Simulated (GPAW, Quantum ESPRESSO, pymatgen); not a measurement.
**FeAs2 (Lollingite): relaxed cells against the measured structure**

A determination of FeAs2 (Lollingite) (Acta Chemica Scandinavica A 28 996 1974; from the Crystallography Open Database) has the symmetry Pnnm by its coordinates and, in the standard setting, a = 5.3012 Å, b = 5.9858 Å, c = 2.8822 Å; the temperature isn't stated. Of 1 other database entry left by a screen for date, conditions and known doubts (one for each paper, copies merged, outliers from papers on other subjects dropped), 1 agrees within 0.3 % on the edges; its volume differs by -0.1 %. The paper may order the axes otherwise. The runs start from another database entry of the same phase, not among these (a = 5.2684 Å, b = 5.9631 Å, c = 2.9007 Å). The calculations give a static lattice, without the thermal and zero-point expansion that the measured cell holds, so a cell somewhat smaller than measured can be the better one. How near does each level of theory come, and at what cost?

Program: Quantum ESPRESSO 7.5. Level of theory: plane-wave DFT, scalar-relativistic, without spin-orbit coupling; levels PBEsol, LDA, vdW-DF-cx and PBEsol-D3(BJ), program as each step says. Results are calculated unless marked as measured.

## (1) Set-up

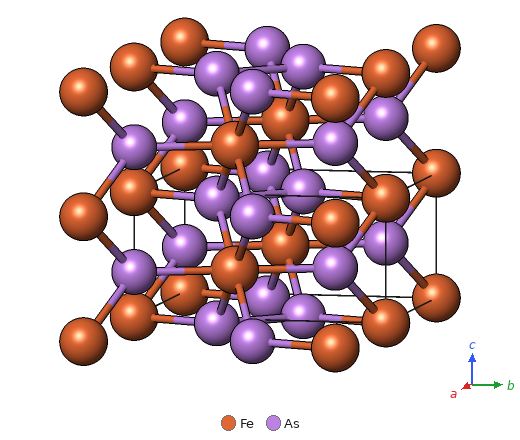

The cell as given, slightly off an axis (iron orange, arsenic purple). 2×1×2 cells are drawn. Some periodic images of atoms are drawn too.

## (2) PBEsol, the base run (Quantum ESPRESSO, GBRV 1.5 ultrasoft)

PBEsol is the base level; it sets the cell against which the other runs are read. The cutoff is 544 eV.

Contents of pw.in:

```
&control
  calculation = 'vc-relax'
  pseudo_dir = './'
  outdir = './tmp'
  disk_io = 'none'
  tstress = .true.
  tprnfor = .true.
  forc_conv_thr = 3.89e-04
  etot_conv_thr = 1.0e-4
  nstep = 60
/
&system
  ibrav = 0
  nat = 6
  ntyp = 2
  ecutwfc = 40
  ecutrho = 240
  occupations = 'smearing'
  smearing = 'fd'
  degauss = 0.00367
  nspin = 2
  starting_magnetization(1) = 0.60
/
&electrons
  conv_thr = 3.0e-08
  mixing_beta = 0.4
  electron_maxstep = 120
/
&ions
/
&cell
  press_conv_thr = 0.15
/
ATOMIC_SPECIES
  Fe 55.845 fe_pbesol_v1.5.uspp.F.UPF
  As 74.922 as_pbesol_v1.uspp.F.UPF
CELL_PARAMETERS angstrom
  5.26840000 0.00000000 0.00000000
  0.00000000 5.96310000 0.00000000
  0.00000000 0.00000000 2.90070000
ATOMIC_POSITIONS crystal
  Fe 0.00000000 0.00000000 0.00000000
  Fe 0.50000000 0.50000000 0.50000000
  As 0.17660000 0.36380000 0.00000000
  As 0.82340000 0.63620000 0.00000000
  As 0.67660000 0.13620000 0.50000000
  As 0.32340000 0.86380000 0.50000000
K_POINTS automatic
  6 6 11 0 0 0
```

Launch:

```console
$ OMP_NUM_THREADS=1 mpirun -n 8 pw.x -nk 8 -in pw.in > pw.x.log
```

Log:

```text
Program PWSCF v.7.5 starts

     This program is part of the open-source Quantum ESPRESSO suite
     for quantum simulation of materials; please cite
         "P. Giannozzi et al., J. Phys.:Condens. Matter 21 395502 (2009);
         "P. Giannozzi et al., J. Phys.:Condens. Matter 29 465901 (2017);
         "P. Giannozzi et al., J. Chem. Phys. 152 154105 (2020);
          URL
     in publications or presentations arising from this work. More details at

     Parallel version (MPI & OpenMP), running on       8 processor cores
     Number of MPI processes:                 8
     Threads/MPI process:                     1

     MPI processes distributed on     1 nodes
     31473 MiB available memory on the printing compute node when the environment starts

     Current dimensions of program PWSCF are:
     Max number of different atomic species (ntypx) = 10
     Max number of k-points (npk) =  40000
     Max angular momentum in pseudopotentials (lmaxx) =  4
     Message from routine setup:
     using ibrav=0 with symmetry is DISCOURAGED, use correct ibrav instead

     K-points division:     npool     =       8
     Subspace diagonalization in iterative solution of the eigenvalue problem:
     a serial algorithm will be used

     G-vector sticks info
     --------------------
     sticks:   dense  smooth     PW     G-vecs:    dense   smooth      PW
     Sum        2139    1429    439                38585    20987    3547

     Using Slab Decomposition

     bravais-lattice index     =            0
     lattice parameter (alat)  =       9.9558  a.u.
     unit-cell volume          =     614.9648 (a.u.)^3
     number of atoms/cell      =            6
     number of atomic types    =            2
     number of electrons       =        52.00
     number of Kohn-Sham states=           31
     kinetic-energy cutoff     =      40.0000  Ry
     charge density cutoff     =     240.0000  Ry
     scf convergence threshold =      3.0E-08
     mixing beta               =       0.4000
     number of iterations used =            8  plain     mixing
     energy convergence thresh.=      1.0E-04
     force convergence thresh. =      3.9E-04
     press convergence thresh. =      1.5E-01
     Exchange-correlation= SLA  PW   PSX  PSC
                           (   1   4  10   8   0   0   0)
     nstep                     =           60

     celldm(1)=   9.955833  celldm(2)=   0.000000  celldm(3)=   0.000000
     celldm(4)=   0.000000  celldm(5)=   0.000000  celldm(6)=   0.000000

     crystal axes: (cart. coord. in units of alat)
               a(1) = (   1.000000   0.000000   0.000000 )
               a(2) = (   0.000000   1.131862   0.000000 )
               a(3) = (   0.000000   0.000000   0.550585 )

     reciprocal axes: (cart. coord. in units 2 pi/alat)
               b(1) = (  1.000000  0.000000  0.000000 )
               b(2) = (  0.000000  0.883500  0.000000 )
               b(3) = (  0.000000  0.000000  1.816251 )

     PseudoPot. # 1 for Fe read from file:
     ./fe_pbesol_v1.5.uspp.F.UPF
     Pseudo is Ultrasoft + core correction, Zval = 16.0
     Generated by new atomic code, or converted to UPF format
     Using radial grid of  861 points,  6 beta functions with:
                l(1) =   0
                l(2) =   0
                l(3) =   1
                l(4) =   1
                l(5) =   2
                l(6) =   2
     Q(r) pseudized with  8 coefficients,  rinner =    1.000   1.000   1.000
                                                       1.000   1.000

     PseudoPot. # 2 for As read from file:
     ./as_pbesol_v1.uspp.F.UPF
     Pseudo is Ultrasoft + core correction, Zval =  5.0
     Generated by new atomic code, or converted to UPF format
     Using radial grid of  875 points,  6 beta functions with:
                l(1) =   0
                l(2) =   0
                l(3) =   1
                l(4) =   1
[...]
Q(r) pseudized with  8 coefficients,  rinner =    1.300   1.300   1.300
                                                       1.300   1.300

     atomic species   valence    mass     pseudopotential
     Fe               16.00    55.84500     Fe( 1.00)
     As                5.00    74.92200     As( 1.00)

     Starting magnetic structure
     atomic species   magnetization
     Fe              0.600
     As              0.000

      8 Sym. Ops., with inversion, found ( 4 have fractional translation)

   Cartesian axes

     site n.     atom                  positions (alat units)
         1        Fe     tau(   1) = (   0.0000000   0.0000000   0.0000000  )
         2        Fe     tau(   2) = (   0.5000000   0.5659308   0.2752923  )
         3        As     tau(   3) = (   0.1766000   0.4117713   0.0000000  )
         4        As     tau(   4) = (   0.8234000   0.7200904   0.0000000  )
         5        As     tau(   5) = (   0.6766000   0.1541596   0.2752923  )
         6        As     tau(   6) = (   0.3234000   0.9777021   0.2752923  )

     number of k points=    96  Fermi-Dirac smearing, width (Ry)=  0.0037
     [... k-point list left out ...]

     Dense  grid:    38585 G-vectors     FFT dimensions: (  50,  60,  30)

     Smooth grid:    20987 G-vectors     FFT dimensions: (  48,  48,  24)

[...]
Starting magnetic structure
     atomic species   magnetization
     Fe             -0.000
     As              0.000

      8 Sym. Ops., with inversion, found ( 4 have fractional translation)

   Cartesian axes

     site n.     atom                  positions (alat units)
         1        Fe     tau(   1) = (   0.0000000   0.0000000   0.0000000  )
         2        Fe     tau(   2) = (   0.4986558   0.5616868   0.2702064  )
         3        As     tau(   3) = (   0.1788590   0.4047443  -0.0000000  )
         4        As     tau(   4) = (   0.8184526   0.7186293  -0.0000000  )
         5        As     tau(   5) = (   0.6775148   0.1569425   0.2702064  )
         6        As     tau(   6) = (   0.3197968   0.9664310   0.2702064  )

     number of k points=    96  Fermi-Dirac smearing, width (Ry)=  0.0037
     [... k-point list left out ...]

     Dense  grid:    37517 G-vectors     FFT dimensions: (  50,  60,  30)

     Smooth grid:    20359 G-vectors     FFT dimensions: (  40,  48,  24)

     Estimated max dynamical RAM per process >      92.61 MB

     Estimated total dynamical RAM >     612.69 MB

     Check: negative core charge=   -0.000007
     Generating pointlists ...

     Initial potential from superposition of free atoms

     starting charge      49.9991, renormalised to      52.0000
     Starting wfcs are   42 randomized atomic wfcs

[...]
per-process dynamical memory:    70.9 Mb

     Self-consistent Calculation

[...]
c_bands:  1 eigenvalues not converged
     c_bands:  1 eigenvalues not converged
     c_bands:  1 eigenvalues not converged
     c_bands:  1 eigenvalues not converged
     c_bands:  1 eigenvalues not converged
     c_bands:  1 eigenvalues not converged
     c_bands:  1 eigenvalues not converged
[...]
c_bands:  1 eigenvalues not converged
[...]
total energy              =    -660.46715245 Ry
[...]
iteration #  8     ecut=    40.00 Ry     beta= 0.40
     Davidson diagonalization with overlap
     ethr =  3.95E-08,  avg # of iterations =  4.0

     total cpu time spent up to now is      456.0 secs

     total energy              =    -660.46715615 Ry
     estimated scf accuracy    <       0.00004187 Ry

     total magnetization       =    -0.00 Bohr mag/cell
     absolute magnetization    =     0.00 Bohr mag/cell

     iteration #  9     ecut=    40.00 Ry     beta= 0.40
     Davidson diagonalization with overlap
     ethr =  3.95E-08,  avg # of iterations =  2.4

     total cpu time spent up to now is      459.3 secs

     total energy              =    -660.46716157 Ry
     estimated scf accuracy    <       0.00000008 Ry

     total magnetization       =    -0.00 Bohr mag/cell
     absolute magnetization    =     0.00 Bohr mag/cell

     iteration # 10     ecut=    40.00 Ry     beta= 0.40
     Davidson diagonalization with overlap
     ethr =  1.50E-10,  avg # of iterations = 10.0

     total cpu time spent up to now is      468.9 secs

     total energy              =    -660.46716214 Ry
     estimated scf accuracy    <       0.00000024 Ry

     total magnetization       =    -0.00 Bohr mag/cell
     absolute magnetization    =     0.00 Bohr mag/cell

     iteration # 11     ecut=    40.00 Ry     beta= 0.40
     Davidson diagonalization with overlap
     ethr =  1.50E-10,  avg # of iterations =  3.2

     total cpu time spent up to now is      472.4 secs

     total energy              =    -660.46716216 Ry
     estimated scf accuracy    <          2.1E-09 Ry

     total magnetization       =    -0.00 Bohr mag/cell
     absolute magnetization    =     0.00 Bohr mag/cell

     iteration # 12     ecut=    40.00 Ry     beta= 0.40
     Davidson diagonalization with overlap
     ethr =  3.99E-12,  avg # of iterations =  4.1

     Magnetic moment per site  (integrated on atomic sphere of radius R)
[...]
atom   2 (R=0.183)  charge= 14.2604  magn= -0.0000
     atom   3 (R=0.183)  charge=  2.4092  magn=  0.0000
     atom   4 (R=0.183)  charge=  2.4092  magn=  0.0000
     atom   5 (R=0.183)  charge=  2.4092  magn=  0.0000
     atom   6 (R=0.183)  charge=  2.4092  magn=  0.0000

     total cpu time spent up to now is      476.2 secs

     End of self-consistent calculation
     [... eigenvalues left out ...]
     the Fermi energy is    12.1000 ev

!    total energy              =    -660.46716216 Ry
     estimated scf accuracy    <          2.0E-10 Ry
     smearing contrib. (-TS)   =      -0.00016590 Ry
     internal energy E=F+TS    =    -660.46699627 Ry

     The total energy is F=E-TS. E is the sum of the following terms:
     one-electron contribution =    -372.44139537 Ry
     hartree contribution      =     212.72022220 Ry
     xc contribution           =    -183.38247420 Ry
     ewald contribution        =    -317.36334889 Ry

     total magnetization       =    -0.00 Bohr mag/cell
     absolute magnetization    =     0.00 Bohr mag/cell

     convergence has been achieved in  12 iterations

     Forces acting on atoms (cartesian axes, Ry/au):

[...]
atom    2 type  1   force =     0.00000000    0.00000000   -0.00000000
     atom    3 type  2   force =    -0.00000001   -0.00000716    0.00000000
     atom    4 type  2   force =     0.00000001    0.00000716    0.00000000
     atom    5 type  2   force =    -0.00000001    0.00000716   -0.00000000
     atom    6 type  2   force =     0.00000001   -0.00000716   -0.00000000

     Total force =     0.000014     Total SCF correction =     0.000002
     SCF correction compared to forces is large: reduce conv_thr to get better values

     Computing stress (Cartesian axis) and pressure

          total   stress  (Ry/bohr**3)                   (kbar)     P=        0.24
   0.00000125   0.00000000   0.00000000            0.18        0.00        0.00
   0.00000000   0.00000160   0.00000000            0.00        0.24        0.00
   0.00000000   0.00000000   0.00000202            0.00        0.00        0.30

     Message from routine punch:
     Nothing written, as per user request (disk_io='none')

     [... timings left out ...]
=------------------------------------------------------------------------------=
   JOB DONE.
=------------------------------------------------------------------------------=
```

Run time: 8 min. Hardware: 8 MPI ranks of Arm Neoverse V1, shared host; peak memory 0.98 GiB; 64 min of CPU time.

Step by step:

```csv
step,energy less that of the first step (eV),largest force (eV/Å),volume (Å³)
1,0.0000,0.4410,91.13
2,-0.0460,0.2846,89.26
3,-0.0589,0.1129,88.40
4,-0.0610,0.0402,88.39
5,-0.0615,0.0098,88.53
6,-0.0615,0.0059,88.54
7,-0.0615,0.0015,88.55
8,-0.0615,0.0006,88.54
9,-0.0615,0.0000,88.54
10,-0.0615,0.0000,88.54
11,-0.0603,0.0002,88.54
```

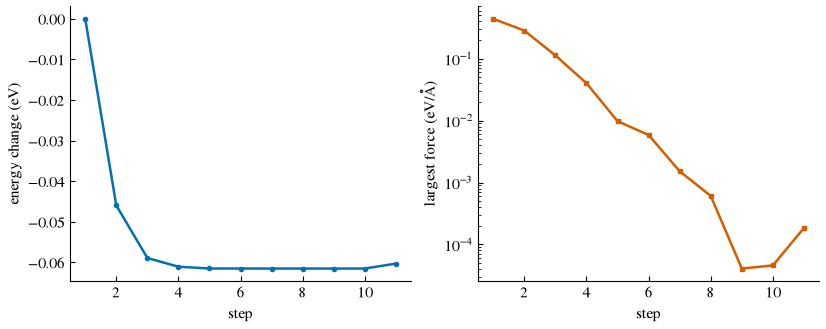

Energy and largest force along the relaxation.

```csv
"conventional cell, symmetrised",before,after,change
a (Å),5.268,5.254,-0.3 %
b (Å),5.963,5.918,-0.7 %
c (Å),2.901,2.847,-1.8 %
volume (Å³/atom),15.19,14.76,-2.8 %
```

The atoms that moved most (Å, as changes of fractional coordinates times the final cell):

```csv
atom,dx,dy,dz,length
As5,0.014,0.021,0.000,0.025
As3,0.014,-0.021,0.000,0.025
As4,-0.014,0.021,0.000,0.025
As6,-0.014,-0.021,0.000,0.025
```

The relaxed structure:

```xyz
6
Lattice="5.2542 0.0000 0.0000 0.0000 5.9184 0.0000 0.0000 0.0000 2.8471" Properties=species:S:1:pos:R:3 pbc="T T T"
Fe    0.0000    0.0000    0.0000
Fe    2.6271    2.9592    1.4236
As    0.9423    2.1324    0.0000
As    4.3119    3.7860    0.0000
As    3.5694    0.8268    1.4236
As    1.6848    5.0915    1.4236
```

Quantum ESPRESSO ends a cell relaxation with one calculation on a basis chosen anew, whose energy isn't comparable with those of the walk. The program keeps the symmetry of the start, so no distortion to lower symmetry was tested.

Conventional cell: a = 5.2542 Å (-0.89 %), b = 5.9184 Å (-1.13 %), c = 2.8471 Å (-1.22 %); volume 14.756 Å³ an atom; the starting moments died out.

PBEsol: volume error -3.2 %.

## (3) LDA

The local density approximation comes next; it usually gives cells that are too small.

pw.in: that of step 2 with these lines changed.

```diff
@@ -34,4 +34,4 @@
 ATOMIC_SPECIES
-  Fe 55.845 fe_pbesol_v1.5.uspp.F.UPF
-  As 74.922 as_pbesol_v1.uspp.F.UPF
+  Fe 55.845 fe_lda_v1.5.uspp.F.UPF
+  As 74.922 as_lda_v1.uspp.F.UPF
 CELL_PARAMETERS angstrom
```

Log:

```text
[banner, memory and clock lines left out]
Program PWSCF v.7.5 starts

          URL

     Message from routine setup:
     using ibrav=0 with symmetry is DISCOURAGED, use correct ibrav instead

     G-vector sticks info

     bravais-lattice index     =            0
     lattice parameter (alat)  =       9.9558  a.u.
     unit-cell volume          =     614.9648 (a.u.)^3
     number of atoms/cell      =            6
[...]
Computing stress (Cartesian axis) and pressure

          total   stress  (Ry/bohr**3)                   (kbar)     P=        0.22
[...]
0.00000000   0.00000097   0.00000000            0.00        0.14        0.00
   0.00000000   0.00000000   0.00000255            0.00        0.00        0.38

     Message from routine punch:
     Nothing written, as per user request (disk_io='none')

     [... timings left out ...]
[key lines of the parts left out:]
!    total energy              =    -660.00790968 Ry
total magnetization       =     0.00 Bohr mag/cell
the Fermi energy is    12.2420 ev
convergence has been achieved in  14 iterations
```

Wall time 6.8 min (8 MPI ranks); peak memory 0.94 GiB; 54 min of CPU time.

Conventional cell: a = 5.2160 Å (-1.61 %), b = 5.8736 Å (-1.87 %), c = 2.8295 Å (-1.83 %); volume 14.448 Å³ an atom; the starting moments died out.

LDA: volume error -5.2 %, against -3.2 % for PBEsol; the edges move by 0.76 % at most.

(Continued in part 2 of 2.)

[Logs are printed without paths, hosts, clocks, repeated set-up lines and the standing remarks that a program may print on its own settings, such as how far it seeks lower states.]

[Hosts, paths, dates, database ids (printed as entryN), source tags and the programs' standing remarks are cut or masked in the printed files.]

[Quantum ESPRESSO's closing line is left out.]
